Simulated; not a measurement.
# The substitutional impurity Br_P in BP (F-43m) at charge −1, part 2 of 2

Aim: the structure, spin and electronic states of Br_P in BP (F-43m) with charge −1. The model is a cell of 54 host atoms with 1 P taken out and 1 Br put in.

Plane-wave PAW DFT, r2SCAN; relaxation and single points of a defect supercell at fixed charge in a uniform background.

So far: The structure; Relaxation, r2SCAN.

## 2. Relaxation, r2SCAN (continued)

Level of this step: plane-wave PAW DFT, r2SCAN; relaxation of all atoms of a defect supercell at fixed charge in a uniform background; PAW set soft_1.

Step by step:

```csv
step,energy less that of the first step (eV),largest force component (eV/Å)
1,0.0000,3.2915
2,-2.3438,1.8765
3,-3.3112,0.6459
4,-3.5078,0.8433
5,-3.5556,0.4187
6,-3.5829,0.3690
7,-3.5983,0.0433
8,-3.5990,0.0241
9,-3.5991,0.0041
```

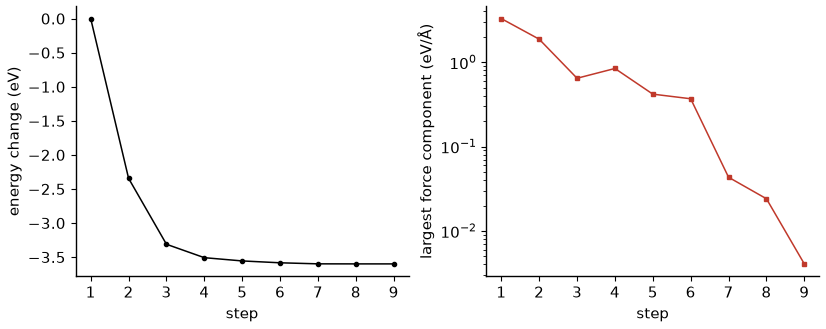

Energy and largest force along the relaxation.

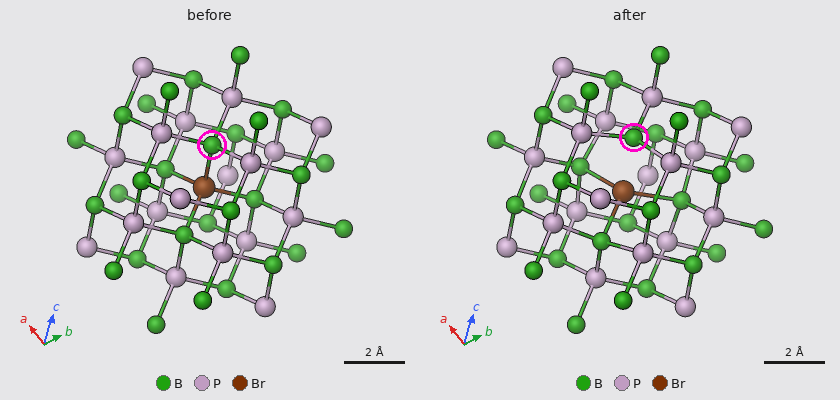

Before and after: the atoms that start within 5 Å of the centre. B35, which moves most, is ringed if it is among them.

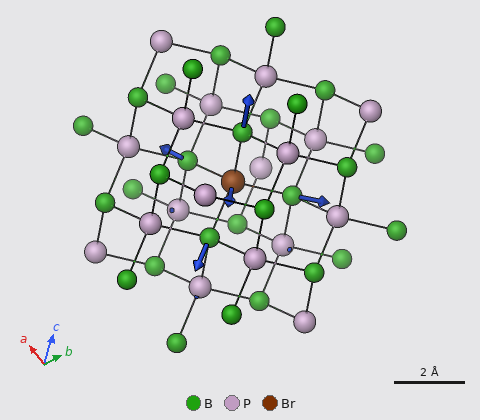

Displacements in the relaxation from the typed sites near the centre, exaggerated, the mean shift taken out; the longest in the cell stands for 0.35 Å.

The atoms that moved most (Å, from the sites as typed, ahead of the random displacement, the mean shift of all atoms taken out):

| atom | dx | dy | dz | length |
| --- | --- | --- | --- | --- |
| B35 | 0.202 | 0.202 | 0.202 | 0.350 |
| B17 | 0.163 | -0.150 | -0.149 | 0.267 |
| B29 | -0.149 | 0.163 | -0.149 | 0.267 |
| B33 | -0.149 | -0.149 | 0.163 | 0.267 |
| Br10 | -0.118 | -0.118 | -0.118 | 0.205 |
| P8 | -0.022 | -0.022 | 0.008 | 0.031 |
| P46 | 0.008 | -0.022 | -0.021 | 0.031 |
| P4 | -0.022 | 0.008 | -0.021 | 0.031 |

The largest force component ends at 0.0041 eV/Å, within the tolerance of 0.02 eV/Å. The energy fell by 3.60 eV, counted from the randomly displaced start.

Neighbours of Br10 at the end:

```
atom  distance (Å)
 B33         2.172
 B29         2.173
 B17         2.173
 B35         2.519
  P8         3.073
  P4         3.074
 P46         3.074
 P26         3.234
 P14         3.234
 P22         3.234
 P52         3.234
  P6         3.235
 P48         3.235
```

## 3. Levels and charges at this geometry

This run also reports how far each state near the gap is spread, and the spin density at the nuclei.

qm1_M1.point/input.yaml reads:

```yaml
crystal:
  checkpoint: "../qm1_M1.relax.run"
  host: checkpoint
total_charge: -1
basis:
  ecutwfc: 500
  xc_grid: 2
hamiltonian:
  xc: r2scan
  pseudopotentials: { kind: paw, paw: { folder: soft_1 } }
kpoints:
  mp_grid: { grid: [2, 2, 2], shift: [0.5, 0.5, 0.5] }
magnetization:
  spin_polarized: true
  initial_magnetization: 1
  spin_locking: { lock_magnetization: hard }
scf:
  occupations: { method: fixed }
  max_iter: 100
output:
  forces: true
  eigenvalues: true
  charged_corrections:
    epsilon: 9.31
    static_epsilon: 9.42
    defect_position: [0.25, 0.583333, 0.583333]
  eigenstates: { localisation: true }
  populations: true
  efg: {}
checkpoint:
  read: "../qm1_M1.relax.run"
  write: "../qm1_M1.point.run"
  compress: false
  write_wavefunctions: false
  write_every: 100000
```

On the command line:

```console
> dft run input.yaml --threads 4 --pin off --max-ram 7536MiB --backend cpu --events-out ev --progress --plain --runs-dir out
```

Numbers of over 12 decimals in the logs are rounded to 6 here.

The log of the run:

```text
[...]
crystal.checkpoint: the structure is that of <dir>, a `relax` run, at its step 9: its result, under r2scan at a charge of -1 e; 54 atoms read, 0 with a starting moment; crystal.structure_sha256 for this input is
[...]
Crystal: 54 atoms, lattice volume = 630.129 Å³
Basis set: ecut = 500 eV, 16049 PW (Γ), exchange–correlation on 144×144×144 points (8 copies of the dense FFT grid, shifted against one another)
Bands: 164, of which v1, the nominal top of the filled ones, is band 110 counted from 1 (109 counted from 0)
Symmetry: 1 space group operations
[...]
k-points: 4 of 8 (time reversal used)
[...]
Stability of the state it starts from, as read at its close in the collinear treatment: not read, because the mixer in use, unlike msr1, does not test its closes by its own steps (another_mixer); its run was given moments
Starting moments: Σ|m| = 1 μB on 54 of 54 sites; this step starts from the density that it was given
[...]
SCF iter   1: F=—  HF=-26767.537946 eV  |F-HF|=—  |Δ(HF+E_count)|=         —  Δρ=3.32e-7 (↑3.32e-7 ↓3.29e-7)  dr2=2.05e-9  dr2_τ=8.77e-12  dr2_m=1.08e-11  M=1.000 μB ∫|m|=1.140 μB  β_m=1.20  ethr=2.97e-12  ⟨swp⟩=3.4  Hψ=3091  notcnv=0
[...]
SCF iter   2: F=-26767.537946 eV  HF=-26767.537946 eV  |F-HF|=5.09e-10  |Δ(HF+E_count)|=  4.87e-10  Δρ=2.50e-7 (↑2.50e-7 ↓2.50e-7)  dr2=1.22e-9  dr2_τ=4.59e-12  dr2_m=1.95e-13  M=1.000 μB ∫|m|=1.140 μB  ethr=1.00e-12  ⟨swp⟩=1.6  Hψ=1350  notcnv=0
SCF 1 converged in 2 iterations: F = -26767.537946 eV  dr2 = 1.22e-9
[...]
this state was not tested for a lower state beside it, because the mixer in use, unlike msr1, does not test its closes by its own steps (another_mixer; see scf.mixing.algorithm and scf.lower_state_search)
SCF converged after 2 iterations
Magnetization: 1.0000 μB (110.0000 up, 109.0000 down)
Absolute magnetization: 1.1431 μB (∫|ρ↑−ρ↓|, with the PAW one-centre terms)
[...]
Per-site moments (μB) at R_I (Å): [(0.0019933, 0.808898), (0.00086907, 0.810487), (0.00270198, 0.808929), [... 51 left out ...]
Free energy (F): -26767.537946 eV
[...]
Internal energy: -26767.537946 eV  (E = F + TS)
E sigma→0 (E₀):  -26767.537946 eV
Fermi energy:    10.771730 (↑ 10.771730, ↓ 10.747157) eV
[...]
--- Forces (eV/Å), atoms counted from 1 ---
  atom   1  B      0.00027755     0.00021098     0.00061227
  atom   2  P     -0.00005758    -0.00032821    -0.00031172
  [... 3 atoms left out ...]
  atom   6  P     -0.00102945    -0.00103041     0.00042029
  [... 3 atoms left out ...]
  atom  10  Br     0.00171694     0.00002949    -0.00314381
  [... 1 atom left out ...]
  atom  12  P     -0.00157176    -0.00087064    -0.00161084
  [... 3 atoms left out ...]
  atom  16  P     -0.00115142    -0.00178118    -0.00062015
  atom  17  B     -0.00084498     0.00115516     0.00091535
  [... 4 atoms left out ...]
  atom  22  P     -0.00036780     0.00007419    -0.00134784
  [... 5 atoms left out ...]
  atom  28  P     -0.00309210    -0.00021686    -0.00039956
  atom  29  B      0.00037654    -0.00076741     0.00012033
  [... 3 atoms left out ...]
  atom  33  B     -0.00008654     0.00004974     0.00026446
  [... 1 atom left out ...]
  atom  35  B      0.00402470     0.00195052     0.00224236
  [... 19 atoms left out ...]
  max |Σ_I F_I| component: 3.85e-3 eV/Å
--- PAW observables at the nuclei: V_zz in 10²¹ V/m², potentials from the cell's mean, atoms counted from 1 ---
  [... 10 lines on atoms farther from the defect left out ...]
  atom   6  P  V_zz =    -0.409594   η = 0.7276   by run symmetry: allowed
            electrostatic potential = -1495.297849 V   contact ρ = 16083.799669 e/Å³   contact ρ_s (e/Å³): all electrons -0.016559, valence -0.015300
  [... 6 lines on atoms farther from the defect left out ...]
  atom  10  Br V_zz =   -30.859987   η = 0.0019   by run symmetry: allowed
[...]
atom  12  P  V_zz =    -1.342008   η = 0.3706   by run symmetry: allowed
[...]
atom  16  P  V_zz =    -1.342297   η = 0.3711   by run symmetry: allowed
[...]
atom  17  B  V_zz =    +1.880085   η = 0.0148   by run symmetry: allowed
[...]
atom  22  P  V_zz =    -0.409935   η = 0.7304   by run symmetry: allowed
[...]
atom  28  P  V_zz =    -1.343590   η = 0.3713   by run symmetry: allowed
[...]
atom  29  B  V_zz =    +1.880004   η = 0.0149   by run symmetry: allowed
[...]
atom  33  B  V_zz =    +1.880045   η = 0.0147   by run symmetry: allowed
[...]
atom  35  B  V_zz =    +0.687696   η = 0.0007   by run symmetry: allowed
[...]
--- Charged-cell corrections in eV (Makov–Payne, q = -1.000 e, ε = 9.310 of the electrons, 9.420 with the ions) ---
[...]
E_corr1          = +0.260537  (monopole, q²α_M/2εL)
  F Makov-Payne    = n/a  (the rows are of the electrons' constant alone; dft place-levels tells what screens the charge)
[...]
--- Band table (eV; the first three rows and the last of 8) ---
[...]
[... further k-points left out ...]
--- Löwdin populations: 54 sites ---
  site symbol       q [e]    m [muB]
     0      B      3.6527     0.0048
     1      P      4.3174     0.0028
  [... 3 atoms left out ...]
     5      P      4.2879     0.0014
  [... 3 atoms left out ...]
     9     Br      6.4680     0.0733
  [... 1 atom left out ...]
    11      P      4.2811    -0.0230
  [... 3 atoms left out ...]
    15      P      4.2811    -0.0230
    16      B      3.6063     0.0104
  [... 4 atoms left out ...]
    21      P      4.2878     0.0014
  [... 5 atoms left out ...]
    27      P      4.2811    -0.0230
    28      B      3.6062     0.0104
  [... 3 atoms left out ...]
    32      B      3.6062     0.0104
  [... 1 atom left out ...]
    34      B      3.6899     0.5756
  [... 19 atoms left out ...]
  spilling = 0.009553 (of n_electrons = 219.000000)
```

Elapsed: 54 s, on 4 threads of Arm Neoverse V1, shared host; peak memory 3 GiB; 3.5 min of CPU time.

States next to the filling edge at the first k-point, on the run's own zero (eigenstates.tsv). The participation number counts the atoms that a state is spread over, of 54; bands count from 0.

| spin | band | energy (eV) | occupation | participation | largest share on | share |
| --- | --- | --- | --- | --- | --- | --- |
| down | 103 | 8.021 | 1.00 | 51.9 | P36 | 0.03 |
| down | 104 | 8.021 | 1.00 | 51.9 | P36 | 0.03 |
| down | 105 | 8.203 | 1.00 | 52.5 | B9 | 0.03 |
| down | 106 | 8.935 | 1.00 | 51.6 | B9 | 0.03 |
| down | 107 | 8.935 | 1.00 | 51.6 | B51 | 0.03 |
| down | 108 | 10.324 | 1.00 | 16.8 | B17 | 0.12 |
| down | 109 | 11.037 | 0.00 | 51.3 | B17 | 0.04 |
| down | 110 | 11.038 | 0.00 | 51.3 | B33 | 0.04 |
| down | 111 | 11.111 | 0.00 | 37.8 | B35 | 0.10 |
| down | 112 | 11.370 | 0.00 | 48.3 | B17 | 0.04 |
| down | 113 | 11.370 | 0.00 | 48.3 | B33 | 0.04 |
| up | 104 | 8.001 | 1.00 | 52.0 | P36 | 0.03 |
| up | 105 | 8.170 | 1.00 | 51.9 | B9 | 0.03 |
| up | 106 | 8.917 | 1.00 | 51.6 | B9 | 0.03 |
| up | 107 | 8.917 | 1.00 | 51.6 | B13 | 0.03 |
| up | 108 | 10.187 | 1.00 | 17.4 | B35 | 0.14 |
| up | 109 | 10.554 | 1.00 | 15.3 | B35 | 0.20 |
| up | 110 | 11.022 | 0.00 | 50.9 | B17 | 0.04 |
| up | 111 | 11.022 | 0.00 | 50.9 | B33 | 0.04 |
| up | 112 | 11.355 | 0.00 | 48.2 | B17 | 0.04 |
| up | 113 | 11.356 | 0.00 | 48.2 | B33 | 0.04 |
| up | 114 | 11.375 | 0.00 | 46.9 | B35 | 0.04 |

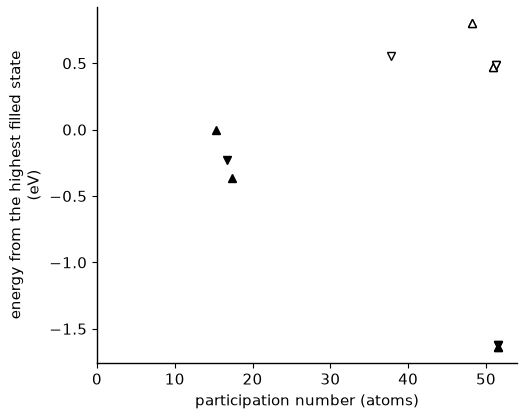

States next to the filling edge at the first k-point: energy against spread. Filled marks are occupied, open marks empty; triangles up and down are the spins.

Under r2SCAN at the first k-point of a 2×2×2 shifted mesh, the highest filled state is spin up, spread over 15 of 54 atoms, and the lowest empty one, 0.47 eV above it, is spin up, spread over 51 of 54 atoms.

Valence electrons by atom (Löwdin), nearest atoms first, with the excess over far atoms of the same element, which can also hold differences between inequivalent host sites (the log counts sites from 0):

```csv
atom,distance from the centre (Å),electrons,excess
Br10,0.20,6.468,-
B29,2.23,3.606,-0.047
B17,2.23,3.606,-0.047
B33,2.24,3.606,-0.047
B35,2.31,3.690,0.037
P12,3.22,4.281,-0.035
P28,3.22,4.281,-0.035
P6,3.22,4.288,-0.029
```

The largest moments in the atoms' spheres: B35 0.23, Br10 0.05, B31 0.01, B23 0.01, B53 0.01, P8 0.01 μB.

Contact couplings A = (2/3) μ0 ge μB gN μN ρs / (2S h), for each element's most abundant magnetic isotope:

```
atom  isotope  distance from the centre (Å)  contact spin density (e/Å³)  A (MHz)
Br10     79Br                          0.20                         3.88    646.3
 B35      11B                          2.31                        0.537    114.2
  P8      31P                          3.24                        0.158     42.3
  P4      31P                          3.24                        0.157     42.2
 P46      31P                          3.24                        0.157     42.2
 P16      31P                          3.22                       -0.152    -40.9
 P12      31P                          3.22                       -0.152    -40.9
 P28      31P                          3.22                       -0.152    -40.9
 B31      11B                          4.94                        0.127     26.9
 B23      11B                          4.94                        0.127     26.9
```

From the caveats of place-levels on the r2SCAN run of this state at a 2×2×2 shifted mesh, each cut to its opening words:

- charge −1 (1 μB): it parts from the run at its places by a charge that spreads by about 1.4 Å along one vector (1.4 Å or more is wide), by the spins about the atoms, where the [...]
- charge −1 (1 μB): a band-filling correction moves a carrier to the host's band edge, which changes its energy by -0.151 eV
- charge −1 (1 μB): its alignment with the host at atomic sites is doubtful: the mean over the far sites moves by +0.0502 eV from their farther parts to their nearer, more than [...]
- charge −1 (1 μB): flagged: stability check not made

## 4. Results

```yaml
charge: −1
total_moment: 1.00 μB, locked in the input
energy_gained_in_the_first_finished_relaxation_of_this_state_as_set_up: 3.60 eV, from the randomly displaced start
largest_displacement_from_the_ideal_sites: 0.35 Å
neighbours_of_br10: B 2.17, B 2.17, B 2.17, B 2.52, P 3.07, P 3.07, P 3.07 Å
move_of_br10_off_its_site: 0.20 Å
highest_filled_state_at_the_first_k_point: spin up, spread over 15 of 54 atoms
lowest_empty_state_at_the_first_k_point: 0.47 eV above it, spin up, spread over 51 of 54 atoms
```

What this shows: At charge −1 the cell relaxes by 3.60 eV from its start (a figure that depends in part on that start) in its first finished relaxation; after the last one (r2SCAN) atoms stand up to 0.35 Å from the ideal sites; at the first k-point the highest filled state is spread over 15 of 54 atoms and the lowest empty one lies 0.47 eV above it. place-levels (r2SCAN) holds charge −1 at 1 μB, and puts (0/−1) at 1.58 eV (with band filling) above the valence top, with a gap of 1.41 eV. The energy fell by 3.599 eV from the randomly displaced start; against the sites as typed, B35 ends farthest off, by 0.35 Å, once the mean shift is taken out. Against a neutral run at the same places, place-levels reads the difference in charge as wide (1.40 Å where it is widest against the cell, wide from 1.36 Å); the carrier so read can be that of either run. Under r2SCAN at a 2×2×2 shifted mesh, the place-levels run that reads this state adds a band-filling term of -0.15 eV, which it does where it finds carriers beyond a band edge of the host. Keep in mind: r2SCAN makes the gap too small and tends to spread out bound carriers.

[Logs are printed without paths, hosts, clocks, repeated set-up lines and the standing remarks that a program may print on its own settings, such as how far it seeks lower states.]

[Hosts, paths, dates, database ids (printed as entryN), source tags and the programs' standing remarks are cut or masked in the printed files.]

[A defect's name tells the site on which it was built; relaxed atoms can leave that site.]

[For some hosts the program warned that the k-mesh of the response run may be too coarse for force constants and the static dielectric constant; such warnings are not shown here.]
